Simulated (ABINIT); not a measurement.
# BeTe (F-43m): a self-consistent loop beyond G0W0, cycle by cycle, part 2 of 2

How far does self-consistency move the gap of BeTe (F-43m)?

ABINIT 10.8.3; PBE and many-body steps on it, plane waves. Known limits of the many-body steps: not at the basis limit; exchange with frozen shells missing; no spin-orbit coupling; coarse k mesh.

So far. Step 4 (G0W0): The gap on the mesh goes from 2.03 eV to 3.31 eV, a correction of +1.28 eV. Step 5 (QSGW, cycle 1): Against G0W0 in ABINIT (4×4×4 mesh, 83 bands, screening to 136.1 eV, Godby-Needs plasmon pole), the gap moves by +0.363 eV.

## Step 6: Screening, 4×4×4 mesh, 83 bands, screening to 136.1 eV

This step: RPA screening on PBE, plane waves, norm-conserving pseudopotentials.

The input, run.abi:

```
acell 3*1.0 Angstrom
rprim 
  -0.000000000000 2.831458787600 2.831458787600
  2.831458787600 0.000000000000 2.831458787600
  2.831458787600 2.831458787600 0.000000000000
ntypat 2
znucl 4 52
natom 2
typat 1 2
xred 
  0.000000000000 0.000000000000 0.000000000000
  0.750000000000 0.750000000000 0.750000000000
pp_dirpath "pseudos"
pseudos "Be.upf, Te.upf"
ecut 38
ngkpt 4 4 4
nshiftk 1
shiftk 0 0 0
kptopt 1
chksymbreak 0
istwfk *1
occopt 1
irdwfk 1
optdriver 3
nband 83
ecuteps 5
inclvkb 2
awtr 1
symchi 1
gwcalctyp 28
mbpt_sciss 1.788 eV
nqptdm 1
qptdm 
  0 0 0
indata_prefix "in"
outdata_prefix "out"
tmpdata_prefix "tmp"
```

The run is started by

```console
> OMP_NUM_THREADS=1 mpirun -n 8 abinit run.abi > log
```

Numbers of over 12 decimals in the logs are rounded to 6 here.

What it wrote:

```text
.Version 10.8.3 of ABINIT. v10.8.2 released Aug 2026.

 Symmetries : space group F-4 3 m (#216); Bravais cF (face-center cubic)
[... echo of the input left out ...]
== DATASET  1 ==================================================================
-   mpi_nproc: 8, omp_nthreads: 1 (-1 if OMP is not activated)

--- !DatasetInfo
iteration_state: {dtset: 1, }
dimensions: {natom: 2, nkpt: 8, mband: 83, nsppol: 1, nspinor: 1, nspden: 1, mpw: 3479, }
cutoff_energies: {ecut:  38.0, pawecutdg:  -1.0, }
electrons: {nelect:   2.00000000E+01, charge:   0.00000000E+00, occopt:   1.00000000E+00, tsmear:   1.00000000E-02, }

 SCREENING: Calculation of the susceptibility and dielectric matrices

 Based on a program developped by R.W. Godby, V. Olevano, G. Onida, and L. Reining.
 Incorporated in ABINIT by V. Olevano, G.-M. Rignanese, and M. Torrent.
.Using double precision arithmetic ; gwpc =  8

[... cell and pseudopotentials left out ...]
--------------------------------------------------------------------------------

 ==== K-mesh for the wavefunctions ====
 Number of points in the irreducible wedge :     8
[... list of points left out ...]
 Together with 24 symmetry operations and time-reversal symmetry
 yields    64 points in the full Brillouin Zone.

 ==== Q-mesh for the screening function ====
 Number of points in the irreducible wedge :     8
[... list of points left out ...]
 Together with 24 symmetry operations and time-reversal symmetry
 yields    64 points in the full Brillouin Zone.

 setmesh: FFT mesh size selected  =    30x   30x   30
          total number of points  =        27000

 vcoul_init : cutoff-mode = AUXILIARY_FUNCTION
 q-points for optical limit:   1
     1)      0.000010    0.000020    0.000030

 Dielectric matrix will be calculated only for some
 selected q points provided by the user through the input variables
 nqptdm and qptdm

- screening: taking advantage of time-reversal symmetry
- Maximum band index for partially occupied states nbvw = 10
- Remaining bands to be divided among processors   nbcw = 73
- Number of bands treated by each node ~9

 rdqps: reading QP wavefunctions of the previous step
        looking for file in_QPS
 file not found, 1st iteration initialized with KS eigenelements

 screening : performing a first self-consistency
 update of the energies in W by a scissor operator
 applying a scissor operator of [eV] :   1.788

 Number of electrons calculated from density =   20.0000; Expected =   20.0000
 average of density, n =  0.065279
 r_s =    1.5407
 omega_plasma =   24.6457 [eV]

 calculating chi0 at frequencies [eV] :
  1    0.000000E+00    0.000000E+00
  2    0.000000E+00    2.464574E+01

--------------------------------------------------------------------------------
  q-point number  1        q = ( 0.000000, 0.000000, 0.000000) [r.l.u.]
--------------------------------------------------------------------------------
[... chi0 elements left out ...]
 For q-point:  0.000010 0.000020 0.000030
  dielectric constant =   6.9607
  dielectric constant without local fields =   7.7725

  Average fulfillment of the sum rule on Im[epsilon] for q-point    1 :     75.96  [%]
[... wings left out ...]
== END DATASET(S) ==============================================================
================================================================================

 -outvars: echo values of variables after computation  --------
           etotal      0.0000000000E+00
            nband          83
             nkpt           8
          spgroup         216
 [... the other variables as echoed above ...]

 Calculation completed.
```

It took 3 s on 8 MPI ranks of Arm Neoverse V2, shared host; peak memory 0.16 GiB.

Numbers from this step:

```yaml
eps_infinity_with_local_fields_on_this_mesh_along_the_program_s_q_direction: 6.961
the_same_without_local_fields: 7.772
plasma_frequency: 24.65 eV
plane_waves_in_the_screening_matrix: 169
```

This screening uses the functional's bands under a rigid shift, the mean opening of the cycle before.

## Step 7: Screening, 4×4×4 mesh, 83 bands, screening to 136.1 eV

This step: RPA screening on PBE from quasiparticle energies and orbitals, plane waves, norm-conserving pseudopotentials.

run.abi, as its differences from that of step 6:

```diff
@@ -29,7 +29,13 @@
 symchi 1
+irdqps 1
 gwcalctyp 28
-mbpt_sciss 1.788 eV
-nqptdm 1
+nqptdm 7
 qptdm 
-  0 0 0
+  0.2500000000 0.0000000000 0.0000000000
+  0.5000000000 0.0000000000 0.0000000000
+  0.2500000000 0.2500000000 0.0000000000
+  0.5000000000 0.2500000000 0.0000000000
+  -0.2500000000 0.2500000000 0.0000000000
+  0.5000000000 0.5000000000 0.0000000000
+  -0.2500000000 0.5000000000 0.2500000000
 indata_prefix "in"
```

The input, mrgscr.stdin:

```
2
merged
q0_SCR
out_SCR
1
```

The run is started by

```console
> OMP_NUM_THREADS=1 mpirun -n 8 abinit run.abi > log; mrgscr < mrgscr.stdin
```

What it wrote:

```text
.Version 10.8.3 of ABINIT. v10.8.2 released Aug 2026.

 Symmetries : space group F-4 3 m (#216); Bravais cF (face-center cubic)
[... echo of the input left out ...]
== DATASET  1 ==================================================================
-   mpi_nproc: 8, omp_nthreads: 1 (-1 if OMP is not activated)

--- !DatasetInfo
iteration_state: {dtset: 1, }
dimensions: {natom: 2, nkpt: 8, mband: 83, nsppol: 1, nspinor: 1, nspden: 1, mpw: 3479, }
cutoff_energies: {ecut:  38.0, pawecutdg:  -1.0, }
[...]
q-point number  1        q = ( 0.250000, 0.000000, 0.000000) [r.l.u.]
--------------------------------------------------------------------------------
[... chi0 elements left out ...]
  Average fulfillment of the sum rule on Im[epsilon] for q-point    2 :     98.01  [%]

--------------------------------------------------------------------------------
  q-point number  2        q = ( 0.500000, 0.000000, 0.000000) [r.l.u.]
--------------------------------------------------------------------------------
[... chi0 elements left out ...]
  Average fulfillment of the sum rule on Im[epsilon] for q-point    3 :     87.66  [%]

 [... 5 further q-points ...]
```

It took 8.1 s on 8 MPI ranks; peak memory 1.1 GiB; 63 s of CPU time.

This step gave:

```yaml
plasma_frequency: 24.65 eV
plane_waves_in_the_screening_matrix: 169
```

This screening reads the quasiparticle levels of the cycle before.

## Step 8: QSGW, cycle 2

The corrected levels of the last cycle go back in.

This step: QSGW on PBE, plane waves, norm-conserving pseudopotentials.

run.abi, as its differences from that of step 7:

```diff
@@ -23,12 +23,10 @@
 irdwfk 1
-optdriver 3
+optdriver 4
 nband 83
-ecuteps 5
-inclvkb 2
-awtr 1
-symchi 1
-irdqps 1
 gwcalctyp 28
-nqptdm 7
-qptdm 
+ecutsigx 38
+symsigma 0
+nkptgw 8
+kptgw 
+  0.0000000000 0.0000000000 0.0000000000
   0.2500000000 0.0000000000 0.0000000000
@@ -40,2 +38,15 @@
   -0.2500000000 0.5000000000 0.2500000000
+bdgw 
+  1 20
+  1 20
+  1 20
+  1 20
+  1 20
+  1 20
+  1 20
+  1 20
+ecuteps 5
+irdscr 1
+ppmodel 1
+irdqps 1
 indata_prefix "in"
```

The run is started by

```console
> OMP_NUM_THREADS=1 mpirun -n 8 abinit run.abi > log
```

What it wrote:

```text
.Version 10.8.3 of ABINIT. v10.8.2 released Aug 2026.

 Symmetries : space group F-4 3 m (#216); Bravais cF (face-center cubic)
[... echo of the input left out ...]
== DATASET  1 ==================================================================
-   mpi_nproc: 8, omp_nthreads: 1 (-1 if OMP is not activated)

--- !DatasetInfo
iteration_state: {dtset: 1, }
dimensions: {natom: 2, nkpt: 8, mband: 83, nsppol: 1, nspinor: 1, nspden: 1, mpw: 3479, }
cutoff_energies: {ecut:  38.0, pawecutdg:  -1.0, }
[...]
.  kptgw no:  3; Maximum DeltaE = (  -1.464   0.001) for band index:  1
[...]
.  kptgw no:  7; Maximum DeltaE = (  -1.465   0.001) for band index:  1
.  kptgw no:  8; Maximum DeltaE = (  -1.464   0.000) for band index:  1

== END DATASET(S) ==============================================================
================================================================================

 -outvars: echo values of variables after computation  --------
           etotal      0.0000000000E+00
            nband          83
             nkpt           8
          spgroup         216
 [... the other variables as echoed above ...]

 Calculation completed.
```

Elapsed: 76 s, on 8 MPI ranks; peak memory 3 GiB.

This step gave:

```yaml
quasiparticle_gap_on_the_mesh: 3.948 eV
gap_of_the_density_functional_on_the_mesh: 2.028 eV
k_of_the_valence_top: 0, 0, 0
k_of_the_conduction_bottom: 0.5, 0.5, 0
least_direct_quasiparticle_gap_on_the_computed_points: 5.723 eV
```

Against the cycle before, the gap moves by +0.274 eV.

## Step 9: Screening, 4×4×4 mesh, 83 bands, screening to 136.1 eV

This step: RPA screening on PBE, plane waves, norm-conserving pseudopotentials.

The input, run.abi:

```
acell 3*1.0 Angstrom
rprim 
  -0.000000000000 2.831458787600 2.831458787600
  2.831458787600 0.000000000000 2.831458787600
  2.831458787600 2.831458787600 0.000000000000
ntypat 2
znucl 4 52
natom 2
typat 1 2
xred 
  0.000000000000 0.000000000000 0.000000000000
  0.750000000000 0.750000000000 0.750000000000
pp_dirpath "pseudos"
pseudos "Be.upf, Te.upf"
ecut 38
ngkpt 4 4 4
nshiftk 1
shiftk 0 0 0
kptopt 1
chksymbreak 0
istwfk *1
occopt 1
irdwfk 1
optdriver 3
nband 83
ecuteps 5
inclvkb 2
awtr 1
symchi 1
gwcalctyp 28
mbpt_sciss 2.057 eV
nqptdm 1
qptdm 
  0 0 0
indata_prefix "in"
outdata_prefix "out"
tmpdata_prefix "tmp"
```

What it wrote:

```text
.Version 10.8.3 of ABINIT. v10.8.2 released Aug 2026.

 Symmetries : space group F-4 3 m (#216); Bravais cF (face-center cubic)
[... echo of the input left out ...]
== DATASET  1 ==================================================================
-   mpi_nproc: 8, omp_nthreads: 1 (-1 if OMP is not activated)

--- !DatasetInfo
iteration_state: {dtset: 1, }
dimensions: {natom: 2, nkpt: 8, mband: 83, nsppol: 1, nspinor: 1, nspden: 1, mpw: 3479, }
cutoff_energies: {ecut:  38.0, pawecutdg:  -1.0, }
[...]
[... chi0 elements left out ...]
 For q-point:  0.000010 0.000020 0.000030
  dielectric constant =   6.7470
  dielectric constant without local fields =   7.5137

  Average fulfillment of the sum rule on Im[epsilon] for q-point    1 :     76.44  [%]
[... wings left out ...]
== END DATASET(S) ==============================================================
================================================================================

 -outvars: echo values of variables after computation  --------
           etotal      0.0000000000E+00
            nband          83
             nkpt           8
          spgroup         216
 [... the other variables as echoed above ...]

 Calculation completed.
```

It took 2.9 s on 8 MPI ranks; peak memory 0.16 GiB; 22 s of CPU time.

This step gave:

```
ε∞ with local fields, on this mesh, along the program's q direction : 6.747
the same without local fields                                       : 7.514
plasma frequency                                                    : 24.65 eV
plane waves in the screening matrix                                 : 169
```

This screening uses the functional's bands under a rigid shift, the mean opening of the cycle before.

## Step 10: Screening, 4×4×4 mesh, 83 bands, screening to 136.1 eV

This step: RPA screening on PBE from quasiparticle energies and orbitals, plane waves, norm-conserving pseudopotentials.

run.abi, as its differences from that of step 9:

```diff
@@ -29,7 +29,13 @@
 symchi 1
+irdqps 1
 gwcalctyp 28
-mbpt_sciss 2.057 eV
-nqptdm 1
+nqptdm 7
 qptdm 
-  0 0 0
+  0.2500000000 0.0000000000 0.0000000000
+  0.5000000000 0.0000000000 0.0000000000
+  0.2500000000 0.2500000000 0.0000000000
+  0.5000000000 0.2500000000 0.0000000000
+  -0.2500000000 0.2500000000 0.0000000000
+  0.5000000000 0.5000000000 0.0000000000
+  -0.2500000000 0.5000000000 0.2500000000
 indata_prefix "in"
```

mrgscr.stdin is that of step 7.

The run is started by

```console
> OMP_NUM_THREADS=1 mpirun -n 8 abinit run.abi > log; mrgscr < mrgscr.stdin
```

What it wrote:

```text
.Version 10.8.3 of ABINIT. v10.8.2 released Aug 2026.

 Symmetries : space group F-4 3 m (#216); Bravais cF (face-center cubic)
[... echo of the input left out ...]
== DATASET  1 ==================================================================
-   mpi_nproc: 8, omp_nthreads: 1 (-1 if OMP is not activated)

--- !DatasetInfo
iteration_state: {dtset: 1, }
dimensions: {natom: 2, nkpt: 8, mband: 83, nsppol: 1, nspinor: 1, nspden: 1, mpw: 3479, }
cutoff_energies: {ecut:  38.0, pawecutdg:  -1.0, }
[...]
q-point number  1        q = ( 0.250000, 0.000000, 0.000000) [r.l.u.]
--------------------------------------------------------------------------------
[... chi0 elements left out ...]
  Average fulfillment of the sum rule on Im[epsilon] for q-point    2 :     98.95  [%]

--------------------------------------------------------------------------------
  q-point number  2        q = ( 0.500000, 0.000000, 0.000000) [r.l.u.]
--------------------------------------------------------------------------------
[... chi0 elements left out ...]
  Average fulfillment of the sum rule on Im[epsilon] for q-point    3 :     88.50  [%]

 [... 5 further q-points ...]
```

Wall time 8.3 s (8 MPI ranks); peak memory 1.1 GiB.

This step gave:

```yaml
plasma_frequency: 24.65 eV
plane_waves_in_the_screening_matrix: 169
```

This screening reads the quasiparticle levels of the cycle before.

## Step 11: QSGW, cycle 3

This step: QSGW on PBE, plane waves, norm-conserving pseudopotentials.

run.abi, as its differences from that of step 10:

```diff
@@ -23,12 +23,10 @@
 irdwfk 1
-optdriver 3
+optdriver 4
 nband 83
-ecuteps 5
-inclvkb 2
-awtr 1
-symchi 1
-irdqps 1
 gwcalctyp 28
-nqptdm 7
-qptdm 
+ecutsigx 38
+symsigma 0
+nkptgw 8
+kptgw 
+  0.0000000000 0.0000000000 0.0000000000
   0.2500000000 0.0000000000 0.0000000000
@@ -40,2 +38,15 @@
   -0.2500000000 0.5000000000 0.2500000000
+bdgw 
+  1 20
+  1 20
+  1 20
+  1 20
+  1 20
+  1 20
+  1 20
+  1 20
+ecuteps 5
+irdscr 1
+ppmodel 1
+irdqps 1
 indata_prefix "in"
```

The run is started by

```console
> OMP_NUM_THREADS=1 mpirun -n 8 abinit run.abi > log
```

What it wrote:

```text
.Version 10.8.3 of ABINIT. v10.8.2 released Aug 2026.

 Symmetries : space group F-4 3 m (#216); Bravais cF (face-center cubic)
[... echo of the input left out ...]
== DATASET  1 ==================================================================
-   mpi_nproc: 8, omp_nthreads: 1 (-1 if OMP is not activated)

--- !DatasetInfo
iteration_state: {dtset: 1, }
dimensions: {natom: 2, nkpt: 8, mband: 83, nsppol: 1, nspinor: 1, nspden: 1, mpw: 3479, }
cutoff_energies: {ecut:  38.0, pawecutdg:  -1.0, }
[...]
.  kptgw no:  3; Maximum DeltaE = (   0.297   0.235) for band index:  3
[...]
.  kptgw no:  7; Maximum DeltaE = (   0.089   0.575) for band index:  6
.  kptgw no:  8; Maximum DeltaE = (   0.410   0.277) for band index:  4

== END DATASET(S) ==============================================================
================================================================================

 -outvars: echo values of variables after computation  --------
           etotal      0.0000000000E+00
            nband          83
             nkpt           8
          spgroup         216
 [... the other variables as echoed above ...]

 Calculation completed.
```

Run time: 75 s. Hardware: 8 MPI ranks; peak memory 3 GiB; 10 min of CPU time.

Numbers from this step:

```
quasiparticle gap on the mesh                         : 3.96 eV
gap of the density functional on the mesh             : 2.028 eV
k of the valence top                                  : 0, 0, 0
k of the conduction bottom                            : 0.5, 0.5, 0
least direct quasiparticle gap on the computed points : 5.775 eV
```

Against the cycle before, the gap moves by +0.012 eV.

## Step 12: The runs together

Times are wall times on 8 MPI ranks of Arm Neoverse V2, shared host, good to a factor of about two. A run's time includes the screening step that it read.

```csv
run,mesh,bands,screening cutoff (eV),DFT gap (eV),gap on the mesh (eV),direct (eV),ε∞ used,time
G0W0,4×4×4,83,136.1,2.028,3.311,5.240,8.97,13 s
"QSGW, cycle 1",4×4×4,83,136.1,2.028,3.674,5.476,8.97,84 s
"QSGW, cycle 2",4×4×4,83,136.1,2.028,3.948,5.723,6.96,87 s
"QSGW, cycle 3",4×4×4,83,136.1,2.028,3.960,5.775,6.75,86 s
```

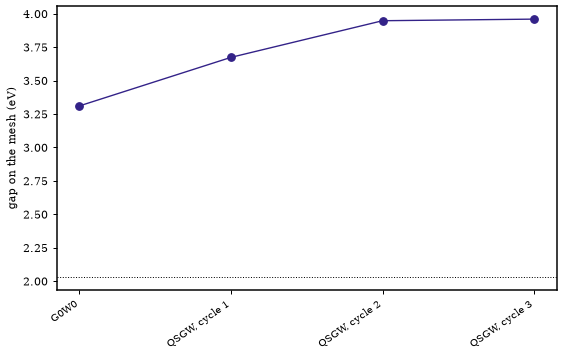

The gap through the cycles; the dotted line is the starting gap.

## Step 13: Outcome

```
G0W0          : 3.311 eV
QSGW, cycle 1 : 3.674 eV
QSGW, cycle 2 : 3.948 eV
QSGW, cycle 3 : 3.960 eV
known limits  : not at the basis limit; exchange with frozen shells missing; no spin-orbit coupling; coarse k mesh
```

**Reading.** Only the bands that the input lists are updated; the others, empty or deep, keep the functional's energies or take a rigid shift. QSGW ends at 3.96 eV, +0.65 eV from G0W0, after 3 cycles that took 4.1 min beside the first screening; the last moved the gap by 0.012 eV. Against experiment, by QSGW, cycle 3: the gap of 3.96 eV lies +1.16 eV from the measured 2.8 eV (indirect, quoted 1997); the gap of 3.96 eV lies +1.26 eV from the measured 2.7 eV (indirect, quoted 1997). These are gaps on the mesh, at modest bands and cutoff. The calculation has static nuclei and no excitons; a measured gap holds zero-point and thermal motion, which mostly lowers it. Bands and cutoff are finite, so the gap is not at the basis limit. The miss can reach some tenths of an eV and take either sign; the mesh is an error of its own. The 4×4×4 mesh is coarse for this cell, which bears on the long-range parts of exchange and screening. The norm-conserving file of at least one element keeps a d shell over frozen s and p shells of the same row. Exchange with those shells is missing from the self-energy, an error of 0.3 to 0.9 eV in cases checked, whose sign depends on which edge lies on those atoms. In the updated screening the q = 0 part is built from Kohn-Sham bands under a rigid shift, the other q from the quasiparticle levels. The many-body steps are scalar-relativistic: spin-orbit coupling is not in them.

[Paths, hosts, dates, memory and timing lines, banners, echoed tables and standing remarks are left out of the program output.]

[Logs are printed without paths, hosts, clocks, repeated set-up lines and the standing remarks that a program may print on its own settings, such as how far it seeks lower states.]

[Runs of the session that timed out or met a known fault of the program may be left out.]

[Hosts, paths, dates, database ids (printed as entryN), source tags and the programs' standing remarks are cut or masked in the printed files.]

[G0W0 gaps are taken among the corrected bands and points alone; a level outside them can change the order at an edge.]

[Where the unnamed code stands beside ABINIT at settings called matched, ABINIT's density can come from a denser mesh and the files from another edition; pairs whose starting gaps differed by over 0.03 eV were left out, so agreement reads better than it is.]
